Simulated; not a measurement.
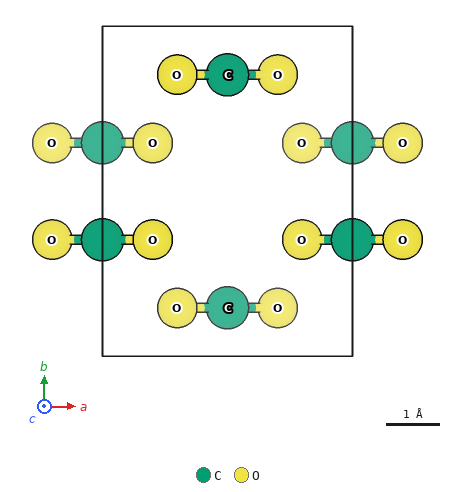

*The starting structure (ball-and-stick view of the cell of the calculation, along the c axis).*

Near neighbours in the crystal (not all of them lie inside the picture): C has 2 O at 1.17 Å; O has 1 C at 1.17 Å.

# Run report: CO2, geometry relaxation (part 1 of 2)

The run: geometry relaxation of CO2 (12 atoms in the cell). Method and program: DFT, r2SCAN, plane-wave PAW, default files, scalar-relativistic, no spin polarisation.

The structure derives from a Materials Project entry. It belongs to a series of runs on one base structure; here: functional r2SCAN, ions relaxed at fixed cell.

What the program printed
```
Warning: output.stress: scf.convergence.dr2_threshold = 1e-7 eV (the SCF's general default) is looser than the 1.2e-9 eV advised for a printed stress (1e-10 eV for each atom of the cell: 12). What an SCF threshold leaves in a stress goes as its square root, and in the free energy as the threshold itself, and one threshold admits the most on a small cell: of the crystals measured, under no hybrid functional and no lock of the moments, on runs that ended without the residual-converged pass, on stresses that held no estimate of that error, the worst erred by over 100 MPa in a component at 1e-7 eV an atom and by under 5 at 1e-10. Every solve of this run answers to scf.convergence.dr2_threshold, and the tensor of one is reported: a single SCF on the reported geometry and on this run's grids (its basis.xc_grid and basis.ecutrho_ratio typed), with scf.convergence.dr2_threshold at 1.2e-9 eV or tighter, prints it and tightens no other solve. Else set scf.convergence.dr2_threshold to 1.2e-9 eV or tighter. The threshold is an SCF's pass mark: one that does not reach it within its budget of iterations ends unconverged, or closes short of it on a stop that the run arms, and scf.convergence.dr2_threshold's page says what that costs each kind of run
Engine: dft, aarch64-unknown-linux-gnu
Pseudopotentials: kind: paw
Pseudopotential: C, paw, valence charge 4, recommended cutoff 500 eV (meta_gga), C.paw
Pseudopotential: O, paw, valence charge 6, recommended cutoff 500 eV (meta_gga), O.paw
Functional definition: r2SCAN
  parameter k0 = 0.174
  parameter k1 = 0.065
  parameter a1 = 4.9479
  exchange = r2scan_x(k0 = k0, k1 = k1, a1 = a1)
  correlation = r2scan_c
Crystal: 12 atoms, lattice volume = 171.599 Å³
Basis set: ecut = 500 eV, 4427 PW (Γ), exchange–correlation on 144×192×180 points (64 copies of the dense FFT grid, shifted against one another)
Bands: 44, of which v1, the nominal top of the filled ones, is band 32 counted from 1 (31 counted from 0)
Symmetry: 8 space group operations
Space group: Pbcn (ITA 60), of the structure as read, at distance tolerance 5.6e-5 Å
k-points: 36 of 120
Non-local potential: C, projectors of the file, l = 0: 2, l = 1: 2, l = 2: 1
Non-local potential: O, projectors of the file, l = 0: 2, l = 1: 2, l = 2: 1
PAW form: soft (Blöchl's): semilocal exchange-correlation on the pseudo side does not see the compensation charge
PAW frozen core: C, regenerated for the run's functional (the file was generated under x = pbe(κ = 0.804, μ = 0.2195149727645171), c = pbe(β = 0.06672455060314922))
PAW frozen core: O, regenerated for the run's functional (the file was generated under x = pbe(κ = 0.804, μ = 0.2195149727645171), c = pbe(β = 0.06672455060314922))
PAW one-centre angular grid: C, 302 points (default); XC on 239 of its mesh's 2573 points in the sphere
PAW one-centre angular grid: O, 302 points (default); XC on 160 Gauss nodes
Initial density: superposition of atomic densities (neutral atoms: chi_scale 0, normalization atom), corrected by the library's trained network
Initial wavefunctions: pseudopotential atomic-orbital guess
Functional: x = r2scan, c = r2scan; τ floored in thin density (d = 2e-4 eV/Å³)
SCF iter   1: F=—  HF=-5550.693845 eV  |F-HF|=—  |Δ(HF+E_count)|=         —  Δρ=1.03e-2  dr2=1.61e-1  dr2_τ=1.95e0  ethr=1.77e-3  ⟨swp⟩=6.1  Hψ=7010  notcnv=0  defer=8
preconditioner: auto → Resta (q_TF=auto, 2.315 Å⁻¹)  ε∞=2.8  [insulator: Δε(μ)=7.337 eV  Ē_g=17.129 eV  σ=0.010 eV  W_gap=1.00  n_scr=34 (ndim 8)  ℏωp=22.7 eV  f_vac=0.171  D(μ)=0.00/eV (n_scr^D=0)  ε∞_Penn≈2.8]
SCF iter   2: F=—  HF=-5550.749494 eV  |F-HF|=—  |Δ(HF+E_count)|=   5.56e-2  Δρ=4.92e-3  dr2=1.48e-2  dr2_τ=7.27e-3  ethr=2.51e-4  ⟨swp⟩=2.0  Hψ=3165  notcnv=0  defer=147
SCF iter   3: F=—  HF=-5550.742543 eV  |F-HF|=—  |Δ(HF+E_count)|=   6.95e-3  Δρ=1.72e-3  dr2=2.67e-3  dr2_τ=4.26e-4  ethr=2.32e-5  ⟨swp⟩=2.5  Hψ=2701  notcnv=0  defer=147
SCF iter   4: F=—  HF=-5550.741456 eV  |F-HF|=—  |Δ(HF+E_count)|=   1.09e-3  Δρ=3.75e-4  dr2=1.19e-4  dr2_τ=1.49e-5  ethr=4.17e-6  ⟨swp⟩=2.2  Hψ=2778  notcnv=0  defer=147
iter 5 did not close the SCF: its close was put off for the readings that it lacked (scf_convergence_deferred on its scf_iter line)
SCF iter   5: F=-5550.741510 eV  HF=-5550.741508 eV  |F-HF|=2.73e-6  |Δ(HF+E_count)|=   5.17e-5  Δρ=5.53e-5  dr2=5.07e-6  dr2_τ=9.70e-7  ethr=1.87e-7  ⟨swp⟩=2.5  Hψ=2582  notcnv=0  defer=147
SCF iter   6: F=-5550.741511 eV  HF=-5550.741511 eV  |F-HF|=3.58e-7  |Δ(HF+E_count)|=   3.23e-6  Δρ=1.52e-5  dr2=2.87e-7  dr2_τ=2.10e-8  ethr=7.93e-9  ⟨swp⟩=2.1  Hψ=5533  notcnv=0
SCF 1 converged in 6 iterations: F = -5550.741511 eV  dr2 = 2.87e-7
  greatest PAW one-centre occupation: 0.890 electrons in one spin orbital (limit 2), on the O atom at site 11 (counted from 0), in its partial waves of l = 0
relax step   1: F+E_penalty+E_count = -5550.74151135 eV  Δ(F+E_penalty+E_count) = +0.000e0 eV  max|allowed force component| = 5.825e-1 eV/Å  Δτ_max = 0.0000 Å  (6 SCF iters, dr2 threshold 1.00e-5 eV, accepted)
Initial density: handed on by an earlier stage of this run
Initial wavefunctions: those handed on with the density
iter 1 solved again at ethr=2.40e-5 eV; its pass at ethr=3.10e-3 eV (dr2=1.54e-2 eV) is discarded
SCF iter   1: F=—  HF=-5550.733370 eV  |F-HF|=—  |Δ(HF+E_count)|=         —  Δρ=4.14e-3  dr2=1.55e-2  dr2_τ=2.07e-1  ethr=2.40e-5  ⟨swp⟩=3.0  Hψ=6666  notcnv=0  defer=147
preconditioner: auto → Resta (q_TF=auto, 2.315 Å⁻¹)  ε∞=2.7  [insulator: Δε(μ)=7.358 eV  Ē_g=17.207 eV  σ=0.010 eV  W_gap=1.00  n_scr=34 (ndim 8)  ℏωp=22.7 eV  f_vac=0.167  D(μ)=0.00/eV (n_scr^D=0)  ε∞_Penn≈2.7]
SCF iter   2: F=—  HF=-5550.761881 eV  |F-HF|=—  |Δ(HF+E_count)|=   2.85e-2  Δρ=2.10e-3  dr2=3.93e-3  dr2_τ=2.37e-4  ethr=2.40e-5  ⟨swp⟩=2.6  Hψ=2903  notcnv=0  defer=147
SCF iter   3: F=—  HF=-5550.761141 eV  |F-HF|=—  |Δ(HF+E_count)|=   7.40e-4  Δρ=5.67e-4  dr2=3.50e-4  dr2_τ=7.31e-5  ethr=6.14e-6  ⟨swp⟩=2.4  Hψ=2621  notcnv=0  defer=147
SCF iter   4: F=—  HF=-5550.761131 eV  |F-HF|=—  |Δ(HF+E_count)|=   9.07e-6  Δρ=2.01e-4  dr2=3.31e-5  dr2_τ=8.36e-6  ethr=5.48e-7  ⟨swp⟩=2.0  Hψ=2620  notcnv=0  defer=147
SCF iter   5: F=-5550.761145 eV  HF=-5550.761143 eV  |F-HF|=1.80e-6  |Δ(HF+E_count)|=   1.19e-5  Δρ=5.97e-5  dr2=4.88e-6  dr2_τ=5.26e-7  ethr=3.31e-8  ⟨swp⟩=4.0  Hψ=5108  notcnv=0
SCF 2 converged in 5 iterations: F = -5550.761145 eV  dr2 = 4.88e-6
relax step   2: F+E_penalty+E_count = -5550.76114516 eV  Δ(F+E_penalty+E_count) = -1.963e-2 eV  max|allowed force component| = 6.632e-2 eV/Å  Δτ_max = 0.0237 Å  (5 SCF iters, dr2 threshold 2.12e-5 eV, accepted)
SCF iter   1: F=—  HF=-5550.755733 eV  |F-HF|=—  |Δ(HF+E_count)|=         —  Δρ=1.54e-3  dr2=1.75e-3  dr2_τ=2.97e-2  ethr=3.76e-5  ⟨swp⟩=3.3  Hψ=3948  notcnv=0  defer=147
preconditioner: auto → Resta (q_TF=auto, 2.315 Å⁻¹)  ε∞=2.7  [insulator: Δε(μ)=7.358 eV  Ē_g=17.224 eV  σ=0.010 eV  W_gap=1.00  n_scr=34 (ndim 8)  ℏωp=22.7 eV  f_vac=0.169  D(μ)=0.00/eV (n_scr^D=0)  ε∞_Penn≈2.7]
SCF iter   2: F=—  HF=-5550.761518 eV  |F-HF|=—  |Δ(HF+E_count)|=   5.78e-3  Δρ=8.01e-4  dr2=5.26e-4  dr2_τ=3.16e-5  ethr=2.74e-6  ⟨swp⟩=2.0  Hψ=3309  notcnv=0  defer=147
SCF iter   3: F=—  HF=-5550.761437 eV  |F-HF|=—  |Δ(HF+E_count)|=   8.08e-5  Δρ=2.26e-4  dr2=5.08e-5  dr2_τ=1.13e-5  ethr=8.23e-7  ⟨swp⟩=2.0  Hψ=2575  notcnv=0  defer=147
SCF iter   4: F=—  HF=-5550.761520 eV  |F-HF|=—  |Δ(HF+E_count)|=   8.27e-5  Δρ=7.84e-5  dr2=4.57e-6  dr2_τ=8.27e-7  ethr=7.93e-8  ⟨swp⟩=2.0  Hψ=2562  notcnv=0  defer=147
SCF iter   5: F=—  HF=-5550.761521 eV  |F-HF|=—  |Δ(HF+E_count)|=   1.36e-6  Δρ=2.78e-5  dr2=8.17e-7  dr2_τ=1.06e-7  ethr=7.14e-9  ⟨swp⟩=2.0  Hψ=2301  notcnv=0  defer=147
SCF iter   6: F=-5550.761521 eV  HF=-5550.761521 eV  |F-HF|=6.12e-10  |Δ(HF+E_count)|=   2.80e-7  Δρ=6.25e-6  dr2=5.13e-8  dr2_τ=2.52e-9  ethr=1.56e-10  ⟨swp⟩=3.0  Hψ=6368  notcnv=0
SCF 3 converged in 6 iterations: F = -5550.761521 eV  dr2 = 5.13e-8
relax step   3: F+E_penalty+E_count = -5550.76152115 eV  Δ(F+E_penalty+E_count) = -3.760e-4 eV  max|allowed force component| = 5.628e-3 eV/Å  Δτ_max = 0.0088 Å  (6 SCF iters, accepted)
NSCF: frozen V_eff on 36 k-points
the band table was solved once a step of the walk had ended and its energy, with any forces and stress, was formed, with the checks that follow a solve (7741 applications of the Hamiltonian). They found nothing against the state; the energy, forces and stress were not computed again (output.eigenvalues in the input reference)
iter 1 solved again at ethr=8.03e-11 eV; its pass at ethr=3.10e-3 eV (dr2=5.14e-8 eV) is discarded
SCF iter   1: F=—  HF=-5550.761521 eV  |F-HF|=—  |Δ(HF+E_count)|=         —  Δρ=6.25e-6  dr2=5.14e-8  dr2_τ=2.53e-9  ethr=8.03e-11  ⟨swp⟩=1.0  Hψ=4528  notcnv=0
preconditioner: auto → Resta (q_TF=auto, 2.315 Å⁻¹)  ε∞=2.7  [insulator: Δε(μ)=7.361 eV  Ē_g=17.223 eV  σ=0.010 eV  W_gap=1.00  n_scr=34 (ndim 8)  ℏωp=22.7 eV  f_vac=0.169  D(μ)=0.00/eV (n_scr^D=0)  ε∞_Penn≈2.7]
SCF iter   2: F=-5550.761521 eV  HF=-5550.761521 eV  |F-HF|=4.37e-9  |Δ(HF+E_count)|=   4.02e-9  Δρ=2.91e-6  dr2=1.54e-8  dr2_τ=4.15e-10  ethr=8.03e-11  ⟨swp⟩=4.0  Hψ=4891  notcnv=0
SCF 4 converged in 2 iterations: F = -5550.761521 eV  dr2 = 1.54e-8
```

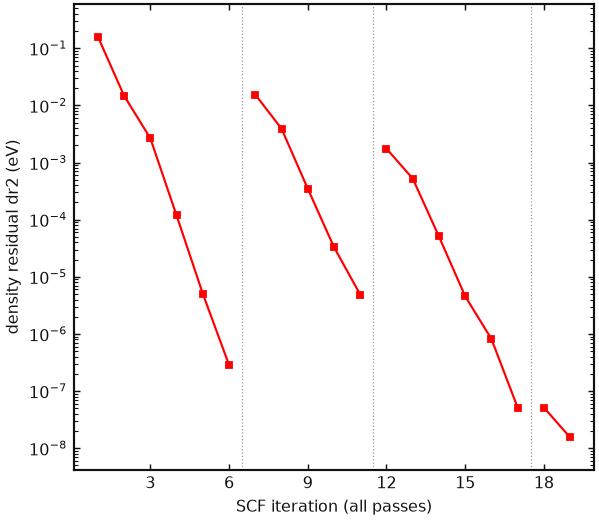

*Convergence of the self-consistent field: density residual dr2 against the SCF iteration. Dotted lines part the SCF passes that the log prints in full.*

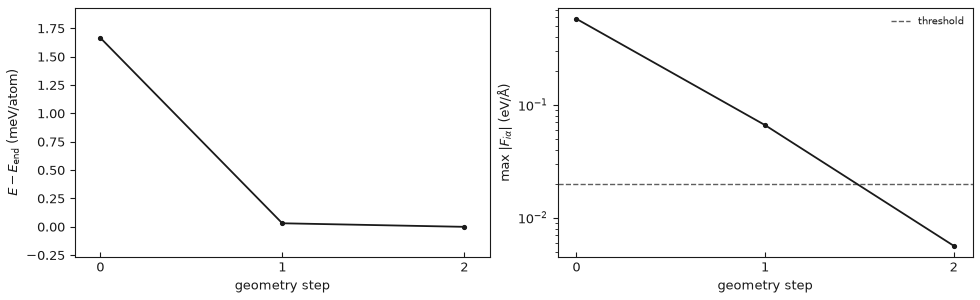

*Progress of the relaxation, step by step (the first geometry is step 0 here and step 1 in the log).*

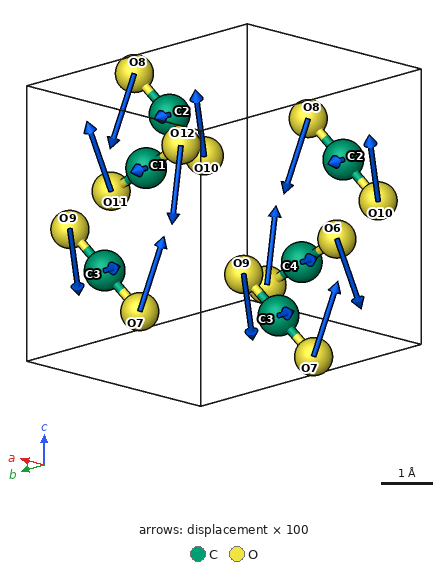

*The starting structure with the displacements as blue arrows, magnified 100 times (ball-and-stick view of the cell of the calculation, with bonded neighbours outside it, seen at an oblique angle).*

The largest moves, 0.016 Å, are those of 8 atoms (O5, O6, O7, O8 and others). Largest moves by element: O 0.016 Å, C 0.005 Å. The cell doesn't change. Among the contacts that change: C1–O11 1.167 → 1.160 Å. The space group stays Pbcn (No. 60). The energy falls by 1.7 meV per atom in 2 geometry steps. The largest force component goes from 0.58 to 0.0056 eV/Å. (Atoms are counted from 1 in the order of the input.)

```
NSCF: frozen V_eff on 36 k-points
the band table was solved once a step of the walk had ended and its energy, with any forces and stress, was formed, with the checks that follow a solve (6445 applications of the Hamiltonian). They found nothing against the state; the energy, forces and stress were not computed again (output.eigenvalues in the input reference)
SCF converged after 2 iterations
Free energy (F): -5550.761521 eV
Harris-Foulkes:  -5550.761521 eV  (|F-HF|=4.37e-9)
Internal energy: -5550.761521 eV  (E = F + TS)
E sigma→0 (E₀):  -5550.761521 eV
Fermi energy:    1.410194 eV
--- Per-component energies (eV) ---
  E_band       = -638.397598
  E_kinetic    = 1748.860873
  E_local      = -4759.085371  (includes V_loc(G=0)·N_el)
  E_nonlocal   = 494.770362
  E_hartree    = 1608.343870
  E_xc         = -757.798871
  E_vxc        = -1089.750066  (∫ρ·V_xc dr)
  E_paw        = -1685.328350  (= ΣΔE_a)
  E_vpaw       = -325.355995  (= ΣTr[D̂ρ^β])
  E_aug_tail   = 0.008075  (compensation charges beyond the density's cutoff)
  E_vtau       = 75.468147  (kinetic-family band-sum trace: ∫τ·v_τ [+ j·A + Jᵃ·Aᵃ] dr)
  E_ewald      = -2200.177488
  E_core_change = -0.354622  (= ΣΔE_core)
  E_smearing   = -0.000000  (= −TS)
  E_closure    = -0.000000  (closes the sum)
  Σ components = -5550.761521   (vs F -5550.761521, Δ=0.00e0)
--- Forces (eV/Å), atoms counted from 1 ---
  atom   1  C      0.00000000    -0.00466374     0.00000000
  atom   2  C      0.00000000    -0.00466374    -0.00000000
  atom   3  C      0.00000000     0.00466374     0.00000000
  atom   4  C      0.00000000     0.00466374     0.00000000
  atom   5  O      0.00562177    -0.00338175    -0.00442615
  atom   6  O     -0.00562177    -0.00338175     0.00442615
  atom   7  O     -0.00562177    -0.00338175    -0.00442615
  atom   8  O      0.00562177     0.00338175     0.00442615
  atom   9  O      0.00562177    -0.00338175     0.00442615
  atom  10  O     -0.00562177     0.00338175    -0.00442615
  atom  11  O      0.00562177     0.00338175    -0.00442615
  atom  12  O     -0.00562177     0.00338175     0.00442615
  max |Σ_I F_I| component: 1.73e-18 eV/Å
--- Stress (GPa, compression-positive) ---
        0.479307       0.000000       0.000000
        0.000000       0.323480       0.000000
        0.000000       0.000000       0.470660
  P = ⅓ Tr σ = 0.4245 GPa (4.245 kbar)
```

Timing: the run behind this (12 atoms in its input) took 91 s on one thread of Arm Neoverse V2, with a peak memory of 0.95 GiB. Command: `dft run input.yaml --threads 1 --pin off --max-ram 3072MiB --backend cpu --events-out ev --progress --plain --runs-dir out`. The host was shared, and the program was a development build.
